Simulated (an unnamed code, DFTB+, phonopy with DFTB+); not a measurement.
**H (Cmcm): cheap methods against DFT phonons**

Aim: how near do cheap force models come to DFT for the phonons of H (Cmcm)?

Program: the unnamed code. Level of theory: DFT LDA, scalar-relativistic, plane waves, PAW (first level). Results are calculated unless marked as measured.

## Step 1: The structure

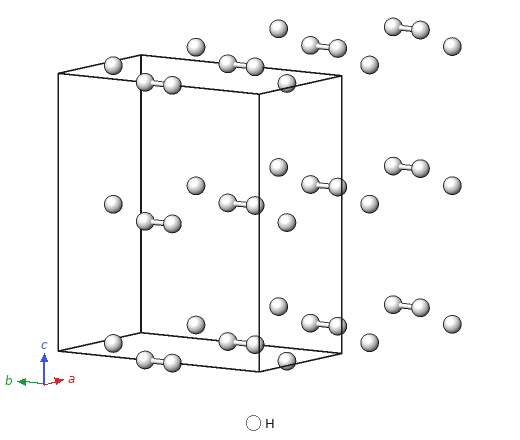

Start, viewed from a free direction; hydrogen white. 3×1×1 cells are drawn. This picture shows the conventional cell, with its axes. Bonds to atoms that aren't drawn are left out. Some periodic images of atoms are drawn too.

## Step 2: A first look

A cheap run with smearing and empty bands tells whether the crystal has a gap, which sets the smearing width and the k meshes later on.

Input file input.yaml:

```yaml
crystal:
  lattice:
    - [1.64853186, -2.73168823, 0.0]
    - [1.64853186, 2.73168823, 0.0]
    - [0.0, 0.0, 6.31376862]
  atoms:
    - { symbol: H, position: [0.5678085, 0.4321915, 0.99951495] }
    - { symbol: H, position: [0.4321915, 0.5678085, 0.00048505] }
    - { symbol: H, position: [0.4321915, 0.5678085, 0.49951495] }
    - { symbol: H, position: [0.5678085, 0.4321915, 0.50048505] }
kpoints:
  mp_grid: { grid: [6, 6, 4] }
hamiltonian:
  xc: lda
scf:
  occupations: { method: gaussian, width: 0.1 }
output:
  forces: true
  stress: true
  eigenvalues: true
```

Started as:

```console
$ dft run input.yaml --threads 2 --pin off --max-ram 5120MiB --backend cpu --events-out ev --progress --plain --runs-dir out
```

Numbers of over 12 decimals in the logs are rounded to 6 here.

Log:

```text
Engine: dft, x86_64-unknown-linux-gnu
Pseudopotentials: kind: paw
Pseudopotential: H, paw, valence charge 1, recommended cutoff 420 eV (normal), H.paw
Functional definition: SPW92
  exchange = slater_x
  correlation = pw_c
Crystal: 4 atoms, lattice volume = 56.865 Å³
Basis set: ecut = 420 eV, 1113 PW (Γ)
Bands: 6, of which v1, the nominal top of the filled ones, is band 2 counted from 1 (1 counted from 0)
Symmetry: 8 space group operations
Space group: Cmcm (ITA 63), of the structure as read, at distance tolerance 3.8e-5 Å
k-points: 39 of 144
Non-local potential: H, projectors of the file, l = 0: 2, l = 1: 1
PAW form: soft (Blöchl's): semilocal exchange-correlation on the pseudo side does not see the compensation charge
PAW one-centre angular grid: H, 110 points (default); XC on 64 Gauss nodes
Initial density: superposition of atomic densities (neutral atoms: chi_scale 0, normalization atom), corrected by the library's trained network
[...]
E_ewald      = -13.753766
  E_smearing   = -0.000000  (= −TS)
  E_closure    = 0.000000  (closes the sum)
  Σ components = -62.005339   (vs F -62.005339, Δ=0.00e0)
--- Forces (eV/Å), atoms counted from 1 ---
  atom   1  H      0.00000000    -0.97012013    -0.00821592
  atom   2  H     -0.00000000     0.97012013     0.00821592
  atom   3  H     -0.00000000     0.97012013    -0.00821592
  atom   4  H      0.00000000    -0.97012013     0.00821592
  max |Σ_I F_I| component: 0.00e0 eV/Å
--- Stress (GPa, compression-positive) ---
       -0.441507       0.000000       0.000000
        0.000000       3.413777       0.000000
        0.000000       0.000000      -0.274248
  P = ⅓ Tr σ = 0.8993 GPa (8.993 kbar)
--- Band table (eV; the first three rows and the last of 39) ---
  k-point 0: bands = ["-10.3211", "-9.5628", "0.4071", "3.5931", "8.1687", "8.3200"]
  k-point 1: bands = ["-10.2234", "-9.6898", "0.8450", "3.1135", "8.1216", "8.4305"]
  k-point 2: bands = ["-9.9706", "-9.9706", "1.9483", "1.9483", "8.1715", "8.1715"]
  k-point 38: bands = ["-8.5541", "-8.5541", "0.2585", "0.2585", "6.0183", "6.0183"]
[key lines of the parts left out:]
SCF converged after 6 iterations
Free energy (F): -62.005339 eV
Fermi energy:    -4.388664 eV
```

Elapsed: 0.17 s, on 2 threads of AMD EPYC 9R45, shared host; peak memory 0.32 GiB.

Worked out from the results:

```yaml
pressure: 0.8993 GPa
gap_on_the_k_mesh: 7.812 eV
volume_per_atom: 14.22 Å³
```

A gap of 7.8 eV opens on this mesh, so the crystal is taken as an insulator; the start stands at 0.90 GPa.

## Step 3: Rough relaxation

The start is far from rest, so a first relaxation with loose thresholds takes it most of the way.

Changes to input.yaml since step 2:

```diff
@@ -11,3 +11,3 @@
 kpoints:
-  mp_grid: { grid: [6, 6, 4] }
+  mp_grid: { grid: [8, 8, 4] }
 hamiltonian:
@@ -20 +20,6 @@
   eigenvalues: true
+relax:
+  adjacent_minimum: "off"
+  f_tol: 0.05
+  max_steps: 80
+  cell: { stress_tol: 0.5 }
```

Log:

```text
[...]
Crystal: 4 atoms, lattice volume = 56.865 Å³
Basis set: ecut = 420 eV, 1113 PW (Γ)
Bands: 6, of which v1, the nominal top of the filled ones, is band 2 counted from 1 (1 counted from 0)
Symmetry: 8 space group operations
[...]
k-points: 63 of 256
[...]
SCF iter   1: F=—  HF=-62.014619 eV  |F-HF|=—  |Δ(HF+E_count)|=         —  Δρ=7.59e-3  dr2=2.53e-2  ethr=1.77e-3  ⟨swp⟩=3.3  Hψ=2925  notcnv=0
[...]
SCF iter   6: F=-62.005337 eV  HF=-62.005337 eV  |F-HF|=7.82e-13  |Δ(HF+E_count)|=  5.56e-10  Δρ=6.95e-8  dr2=1.47e-12  ethr=7.62e-11  ⟨swp⟩=1.0  Hψ=1071  notcnv=0
SCF 1 converged in 6 iterations: F = -62.005337 eV  dr2 = 1.47e-12
[...]
atom   2  H      0.00000000    -0.04300073    -0.00337773
  atom   3  H      0.00000000    -0.04300073     0.00337773
  atom   4  H     -0.00000000     0.04300073    -0.00337773
  max |Σ_I F_I| component: 6.94e-18 eV/Å
--- Stress (GPa, compression-positive) ---
       -0.184068      -0.000000       0.000000
       -0.000000      -0.390301      -0.000000
        0.000000      -0.000000      -0.227412
  P = ⅓ Tr σ = -0.2673 GPa (-2.673 kbar)
--- Band table (eV; the first three rows and the last of 63) ---
[...]
--- Relaxed structure (23 steps of the walk, 21 accepted, 1 SCFs on fresh bases) ---
  F+E_penalty+E_count = -62.08006976 eV   max|allowed force component| = 4.300e-2 eV/Å   (the final SCF, on the basis selected at the relaxed cell)
  cell:  # Å, volume = 40.1057 Å³
    - [1.470859, -2.348226, 0.0]
    - [1.470859, 2.348226, 0.0]
    - [0.0, 0.0, 5.805841]
  atoms:
    - { symbol: H, position: [0.580570, 0.419430, 0.987113] }
    - { symbol: H, position: [0.419430, 0.580570, 0.012887] }
    - { symbol: H, position: [0.419430, 0.580570, 0.487113] }
    - { symbol: H, position: [0.580570, 0.419430, 0.512887] }
[key lines of the parts left out:]
SCF converged after 4 iterations
Free energy (F): -62.080070 eV
Fermi energy:    -3.526790 eV
```

Elapsed: 4.7 s, on 2 threads; peak memory 0.37 GiB; 8.8 s of CPU time.

Relaxation path (22 of 24):

```tsv
step	energy less that of the first step (eV)	largest force component (eV/Å)	pressure (GPa)	volume (Å³)
1	0.0000	0.9702	0.90	56.87
2	-0.0335	0.1066	-0.29	55.05
3	-0.0430	0.0384	-0.49	52.76
4	-0.0637	0.0477	-0.42	47.24
5	-0.0770	0.0138	-0.17	42.52
6	-0.0805	0.0399	0.12	40.06
8	-0.0802	0.0105	-0.05	40.68
9	-0.0816	0.0013	0.00	39.82
10	-0.0816	0.0016	0.00	39.85
11	-0.0817	0.0024	0.00	39.83
12	0.1088	1.7928	-4.61	38.65
13	-0.0817	0.0017	0.00	39.81
14	-0.0818	0.0149	0.04	39.71
15	-0.0820	0.0224	0.06	39.59
16	-0.0822	0.0228	0.06	39.50
17	-0.0824	0.0163	0.06	39.37
19	0.0908	1.6860	-4.65	37.24
20	-0.0827	0.0043	0.02	39.33
21	-0.0824	0.0043	0.01	39.61
22	-0.0824	0.0041	0.00	39.68
23	-0.0820	0.0447	-0.10	40.11
24*	-0.0747	0.0430	-0.27	40.11
```

Relaxation steps marked * repeat the geometry before them on a plane-wave basis chosen anew for their cell, so energy and pressure can jump there. Other such steps can lie between the rows shown. Relaxation steps 12, 19 were tried and not accepted.

The run keeps the 8 symmetry operations that it works with, so distortions that break them were not tested.

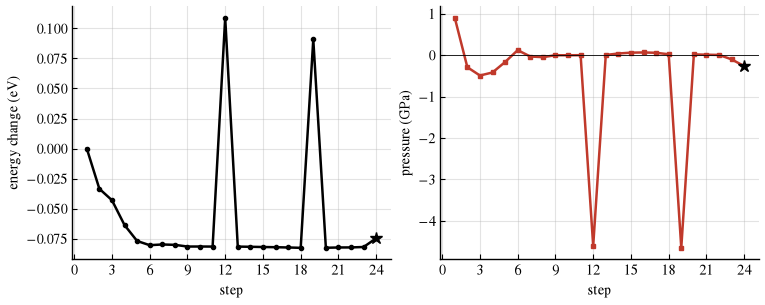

Energy and pressure along the relaxation. Stars mark steps on a basis chosen anew.

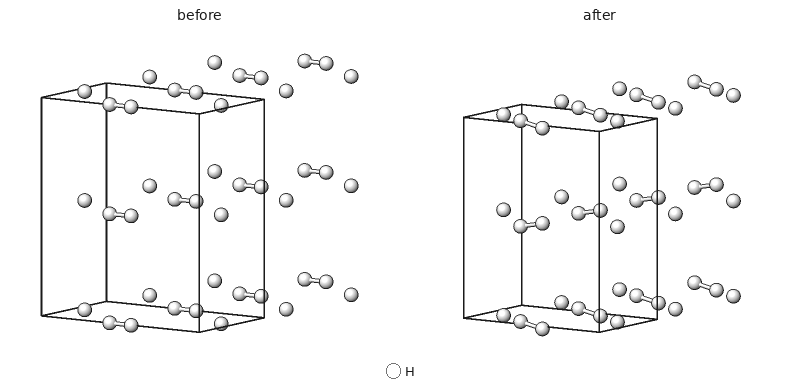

The structure before and after the relaxation, drawn at the same scale. Bonds to atoms that aren't drawn are left out.

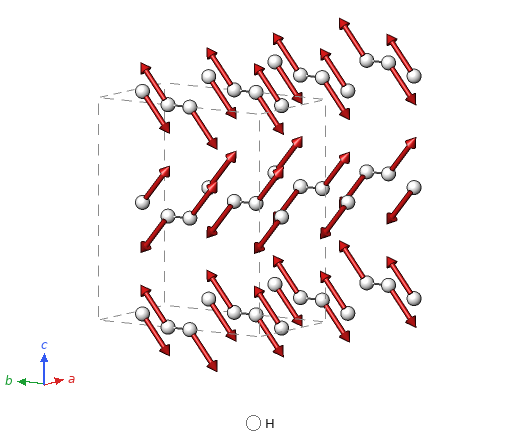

Displacements in the relaxation, exaggerated, measured against the changing cell; the longest in the cell stands for 0.09 Å. Bonds to atoms that aren't drawn are left out. 3×1×1 conventional cells are drawn. Some periodic images of atoms are drawn too.

```tsv
cell as run	before	after	change
a (Å)	3.191	2.771	-13.2 %
b (Å)	3.191	2.771	-13.2 %
c (Å)	6.314	5.806	-8.0 %
γ (°)	117.78	115.88	-1.6 %
volume (Å³/atom)	14.22	10.03	-29.5 %
```

The atoms that moved most (Å, as changes of fractional coordinates times the final cell):

```tsv
atom	dx	dy	dz	length
H1	0.000	-0.060	-0.072	0.094
H4	0.000	-0.060	0.072	0.094
H2	0.000	0.060	0.072	0.094
H3	0.000	0.060	-0.072	0.094
```

Final coordinates:

```xyz
4
Lattice="1.4709 -2.3482 0.0000 1.4709 2.3482 0.0000 0.0000 0.0000 5.8058" Properties=species:S:1:pos:R:3 pbc="T T T"
H     1.4709   -0.3784    5.7310
H     1.4709    0.3784    0.0748
H     1.4709    0.3784    2.8281
H     1.4709   -0.3784    2.9777
```

Worked out from the results:

| Item | Value |
| --- | --- |
| pressure | -0.2673 GPa |
| gap on the k-mesh | 6.581 eV |
| volume per atom | 10.03 Å³ |

## Step 4: Relaxing the cell and atoms

Harmonic phonons need atoms free of forces, and the cell at zero pressure is wanted, so the reference level first brings cell and atoms to rest.

Input file input.yaml:

```yaml
crystal:
  lattice:
    - [1.4708586806, -2.3482255117, 0.0]
    - [1.4708586806, 2.3482255117, 0.0]
    - [0.0, 0.0, 5.8058411242]
  atoms:
    - { symbol: H, position: [0.5805703091, 0.4194296909, 0.9871128178] }
    - { symbol: H, position: [0.4194296909, 0.5805703091, 0.0128871822] }
    - { symbol: H, position: [0.4194296909, 0.5805703091, 0.4871128178] }
    - { symbol: H, position: [0.5805703091, 0.4194296909, 0.5128871822] }
kpoints:
  mp_grid: { grid: [8, 8, 4] }
hamiltonian:
  xc: lda
scf:
  occupations: { method: gaussian, width: 0.02 }
output:
  forces: true
  stress: true
  eigenvalues: true
relax:
  adjacent_minimum: "off"
  f_tol: 0.005
  max_steps: 80
  cell: { stress_tol: 0.05 }
```

Log:

```text
[...]
Crystal: 4 atoms, lattice volume = 40.106 Å³
Basis set: ecut = 420 eV, 781 PW (Γ)
Bands: 6, of which v1, the nominal top of the filled ones, is band 2 counted from 1 (1 counted from 0)
Symmetry: 8 space group operations
[...]
k-points: 63 of 256
[...]
SCF iter   1: F=—  HF=-62.088690 eV  |F-HF|=—  |Δ(HF+E_count)|=         —  Δρ=8.84e-3  dr2=2.23e-2  ethr=1.77e-3  ⟨swp⟩=3.4  Hψ=2938  notcnv=0
[...]
SCF iter   6: F=-62.080070 eV  HF=-62.080070 eV  |F-HF|=1.41e-12  |Δ(HF+E_count)|=  1.22e-10  Δρ=1.12e-7  dr2=2.83e-12  ethr=5.43e-12  ⟨swp⟩=1.0  Hψ=1057  notcnv=0
SCF 1 converged in 6 iterations: F = -62.080070 eV  dr2 = 2.83e-12
[...]
relax step   1: F+E_penalty+E_count = -62.08006976 eV  Δ(F+E_penalty+E_count) = +0.000e0 eV  max|allowed force component| = 4.300e-2 eV/Å  Δτ_max = 0.0000 Å  P = -0.267 GPa  Ω = 40.106 Å³  (6 SCF iters, dr2 threshold 1.00e-7 eV, accepted)
[... from here on, the SCF cycles and remarks between the steps are left out, and one step in 2 is shown ...]
relax step   2: F+E_penalty+E_count = -62.08125570 eV  Δ(F+E_penalty+E_count) = -1.186e-3 eV  max|allowed force component| = 4.619e-3 eV/Å  Δτ_max = 0.0030 Å  P = -0.144 GPa  Ω = 39.647 Å³  energy of the carried Pulay correction = +5.882e-4 eV  (3 SCF iters, dr2 threshold 3.81e-7 eV, accepted)
relax step   4: F+E_penalty+E_count = -62.08564782 eV  Δ(F+E_penalty+E_count) = -1.304e-3 eV  max|allowed force component| = 5.428e-2 eV/Å  Δτ_max = 0.0259 Å  P = -0.060 GPa  Ω = 37.530 Å³  energy of the carried Pulay correction = +3.392e-3 eV  (5 SCF iters, dr2 threshold 8.02e-8 eV, accepted)
relax step   6: F+E_penalty+E_count = -62.08608745 eV  Δ(F+E_penalty+E_count) = -7.413e-7 eV  max|allowed force component| = 2.082e-2 eV/Å  Δτ_max = 0.0072 Å  P = +0.058 GPa  Ω = 37.882 Å³  energy of the carried Pulay correction = +2.915e-3 eV  (4 SCF iters, dr2 threshold 5.23e-9 eV, accepted)
relax step   8: F+E_penalty+E_count = -62.08620430 eV  Δ(F+E_penalty+E_count) = -5.612e-5 eV  max|allowed force component| = 5.272e-3 eV/Å  Δτ_max = 0.0084 Å  P = +0.011 GPa  Ω = 37.909 Å³  energy of the carried Pulay correction = +2.880e-3 eV  (3 SCF iters, dr2 threshold 4.73e-8 eV, accepted)
relax step  10: F+E_penalty+E_count = -62.08623103 eV  Δ(F+E_penalty+E_count) = -7.759e-5 eV  max|allowed force component| = 4.340e-3 eV/Å  Δτ_max = 0.0052 Å  P = +0.005 GPa  Ω = 37.903 Å³  energy of the carried Pulay correction = +2.887e-3 eV  (4 SCF iters, dr2 threshold 9.41e-9 eV, accepted)
relax step  12: F+E_penalty+E_count = -62.08511620 eV  Δ(F+E_penalty+E_count) = -1.255e-3 eV  max|allowed force component| = 4.060e-3 eV/Å  Δτ_max = 0.0093 Å  P = +0.025 GPa  Ω = 37.015 Å³  energy of the carried Pulay correction = +1.177e-3 eV  (5 SCF iters, dr2 threshold 1.13e-8 eV, accepted)
relax step  14: F+E_penalty+E_count = -62.08478999 eV  Δ(F+E_penalty+E_count) = -1.209e-5 eV  max|allowed force component| = 6.072e-4 eV/Å  Δτ_max = 0.0025 Å  P = -0.001 GPa  Ω = 37.302 Å³  energy of the carried Pulay correction = +8.004e-4 eV  (4 SCF iters, dr2 threshold 2.76e-9 eV, accepted)
relax step  15: F+E_penalty+E_count = -62.08400270 eV  Δ(F+E_penalty+E_count) = +7.873e-4 eV  max|allowed force component| = 3.760e-4 eV/Å  Δτ_max = 0.0000 Å  P = -0.010 GPa  Ω = 37.302 Å³  stress off target by 1.52e-2 GPa  SCF on the basis re-selected at this cell (its energy is not comparable with the rows above)  (3 SCF iters)
[...]
SCF converged after 3 iterations
Free energy (F): -62.084003 eV
[...]
Internal energy: -62.084003 eV  (E = F + TS)
E sigma→0 (E₀):  -62.084003 eV
Fermi energy:    -3.304204 eV
[...]
--- Forces (eV/Å), atoms counted from 1 ---
  atom   1  H     -0.00000000     0.00037600     0.00012023
  atom   2  H      0.00000000    -0.00037600    -0.00012023
  atom   3  H      0.00000000    -0.00037600     0.00012023
  atom   4  H     -0.00000000     0.00037600    -0.00012023
  max |Σ_I F_I| component: 5.42e-20 eV/Å
--- Stress (GPa, compression-positive) ---
       -0.015248      -0.000000       0.000000
       -0.000000      -0.003687       0.000000
        0.000000       0.000000      -0.011563
  P = ⅓ Tr σ = -0.0102 GPa (-0.102 kbar)
--- Band table (eV; the first three rows and the last of 63) ---
[...]
--- Relaxed structure (13 steps of the walk, 13 accepted, 2 SCFs on fresh bases) ---
[...]
cell:  # Å, volume = 37.3023 Å³
    - [1.427234, -2.340167, 0]
    - [1.427234, 2.340167, 0]
    - [0, 0, 5.584235]
  atoms:
    - { symbol: H, position: [0.573310, 0.426690, 0.968781] }
    - { symbol: H, position: [0.426690, 0.573310, 0.031219] }
    - { symbol: H, position: [0.426690, 0.573310, 0.468781] }
    - { symbol: H, position: [0.573310, 0.426690, 0.531219] }
```

It took 2.5 s on 2 threads; peak memory 0.36 GiB; 4.6 s of CPU time.

Step by step:

```tsv
step	energy less that of the first step (eV)	largest force component (eV/Å)	pressure (GPa)	volume (Å³)
1	0.0000	0.0430	-0.27	40.11
2	-0.0012	0.0046	-0.14	39.65
3	-0.0043	0.0172	0.04	38.14
4	-0.0056	0.0543	-0.06	37.53
5	-0.0060	0.0092	0.00	37.82
6	-0.0060	0.0208	0.06	37.88
7	-0.0061	0.0182	0.05	37.90
8	-0.0061	0.0053	0.01	37.91
9	-0.0061	0.0071	-0.03	37.95
10	-0.0062	0.0043	0.00	37.90
11*	-0.0038	0.0054	-0.05	37.90
12	-0.0050	0.0041	0.02	37.02
13	-0.0047	0.0067	-0.02	37.31
14	-0.0047	0.0006	0.00	37.30
15*	-0.0039	0.0004	-0.01	37.30
```

Relaxation steps marked * repeat the geometry before them on a plane-wave basis chosen anew for their cell, so energy and pressure can jump there.

The run keeps the 8 symmetry operations that it works with, so distortions that break them were not tested.

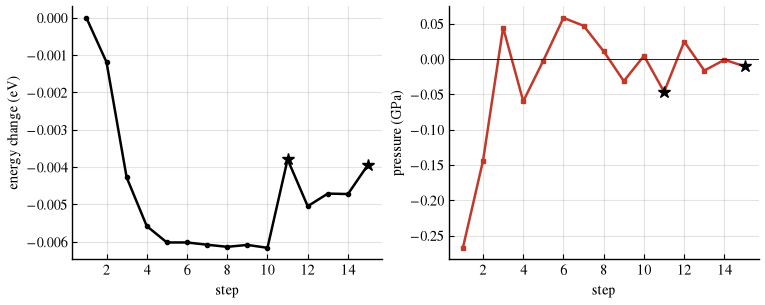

Energy and pressure along the relaxation. Stars mark steps on a basis chosen anew.

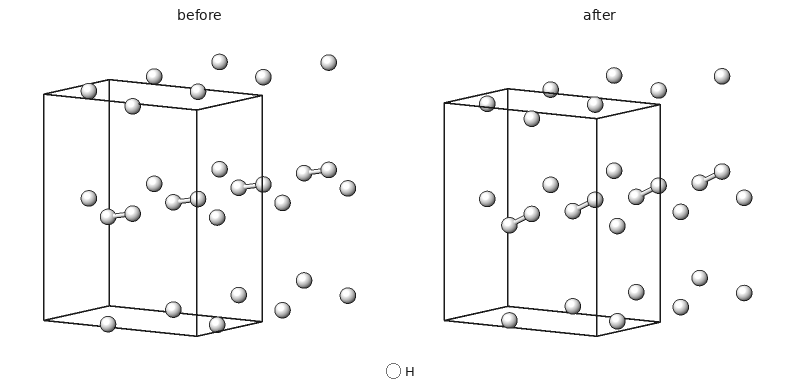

Before and after, at one scale. Bonds to atoms that aren't drawn are left out.

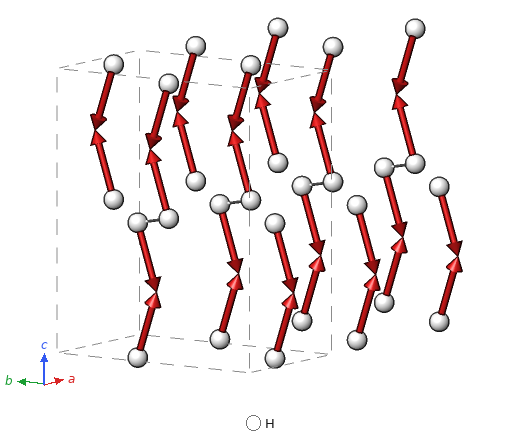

Displacements in the relaxation, exaggerated, measured against the changing cell; the longest in the cell stands for 0.11 Å. Bonds to atoms that aren't drawn are left out. 3×1×1 conventional cells are drawn. Some periodic images of atoms are drawn too.

```tsv
conventional cell, symmetrised	before	after	change
a (Å)	2.942	2.854	-3.0 %
b (Å)	4.696	4.680	-0.3 %
c (Å)	5.806	5.584	-3.8 %
volume (Å³/atom)	10.03	9.33	-7.0 %
```

The atoms that moved most (Å, as changes of fractional coordinates times the final cell):

```tsv
atom	dx	dy	dz	length
H3	0.000	-0.034	-0.102	0.108
H4	0.000	0.034	0.102	0.108
H2	0.000	-0.034	0.102	0.108
H1	0.000	0.034	-0.102	0.108
```

Numbers from this step:

| Quantity | Value |
| --- | --- |
| pressure | -0.01017 GPa |
| gap on the k-mesh | 6.522 eV |
| volume per atom | 9.326 Å³ |

[end of part 1 of 3]

[Host names and launcher messages were left out of these logs when they were recorded.]

[Logs are printed without paths, hosts, clocks, repeated set-up lines and the standing remarks that a program may print on its own settings, such as how far it seeks lower states.]

[Hosts, paths, dates, database ids (printed as entryN), source tags and the programs' standing remarks are cut or masked in the printed files.]
